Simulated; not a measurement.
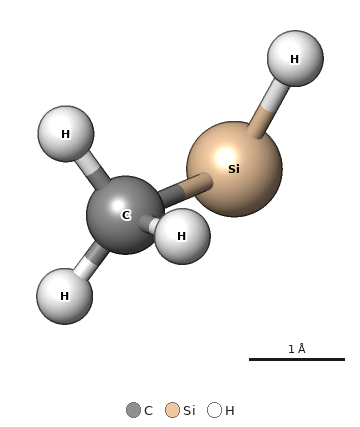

The structure (ball-and-stick view, seen at a tilt).

# Run report: CH4Si, single-point calculation

The run: single-point calculation of CH4Si. Method and program: RKS PBE0-D4/def2-TZVPP.

The geometry comes from this level: PBE0-D4/def2-TZVP.

### Log
```
Functional definition: PBE0
  name "PBE0"
  cite "Adamo & Barone, J. Chem. Phys. 110, 6158 (1999) doi:10.1063/1.478522"
  cite "Perdew, Burke & Ernzerhof, Phys. Rev. Lett. 77, 3865 (1996) doi:10.1103/PhysRevLett.77.3865"
  parent pbe
  parameter a = 0.25
  parameter kappa = 0.804
  parameter beta = 0.06672455060314922
  exchange = (1 - a)*pbe_x(kappa = kappa, mu = beta*pi^2/3) + a*exact_x
  correlation = pbe_c(beta = beta)
707 factors; their error is unknown
mean field evaluation 1: about -8968.1007 eV, gradient 5.0e1 eV
mean field evaluation 2: about -8964.2924 eV, gradient 5.8e1 eV
mean field evaluation 4: about -8973.8393 eV, gradient 1.1e0 eV
mean field evaluation 8: about -8973.8538 eV, gradient 2.6e-1 eV
mean field -8973.85387585 eV, -329.7830472410 hartree, gradient 3.0e-5 eV, S^2 0.000000; 0 other end points of the search recorded, 0 dependent functions left out
reference -8973.85390098 eV, -329.7830481645 hartree; 12, 12 occupied and 117, 117 virtual orbitals, 707 factors
Total energy: -8973.91967935 eV, -329.7854654747 hartree
```

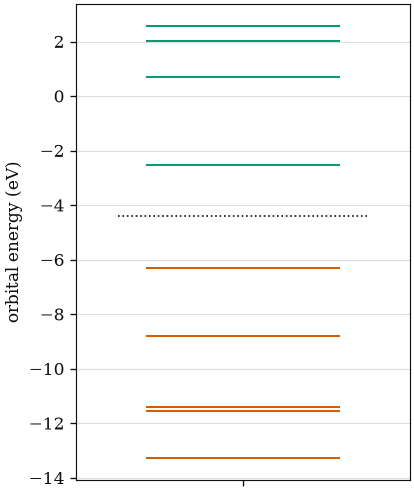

Orbital energies near the frontier; the dotted line parts filled from empty levels, and levels within 0.02 eV of each other stand side by side. Highest filled −6.30 eV, lowest empty −2.53 eV, 3.77 eV apart.

This output came from the following input.

### Input file
```yaml
crystal:
  periodic: [false, false, false]
  atoms:
    - {symbol: C, position_ang: [-0.657384, -0.311546, -0.175300]}
    - {symbol: Si, position_ang: [1.119811, 0.027603, 0.379750]}
    - {symbol: H, position_ang: [-1.193817, -1.009309, 0.468772]}
    - {symbol: H, position_ang: [-0.654882, -0.701377, -1.201340]}
    - {symbol: H, position_ang: [-1.214983, 0.632724, -0.222227]}
    - {symbol: H, position_ang: [1.413537, 0.994787, -0.770127]}
basis:
  gaussian: {orbitals: def2-TZVPP}
hamiltonian: {xc: pbe0, dispersion: d4}
output: {orbitals: {seedname: orbitals}}
```

Launched with:
```bash
dft run in.yaml --threads 2 --pin off --events-out ev --progress --plain --max-ram 4352MiB
```

### Results in brief

```csv
quantity,value
outcome,converged
total energy,−8973.9197 eV
mean-field energy,−8973.8539 eV
dispersion energy,−0.0658 eV
SCF solution under orbital rotations,stable
HOMO,−6.30 eV
LUMO,−2.53 eV
hardware,"2 threads of Arm Neoverse V1, 23 GiB of memory available, shared host"
wall time,1.4 s (CPU time 2.3 s)
peak memory,0.31 GiB
```
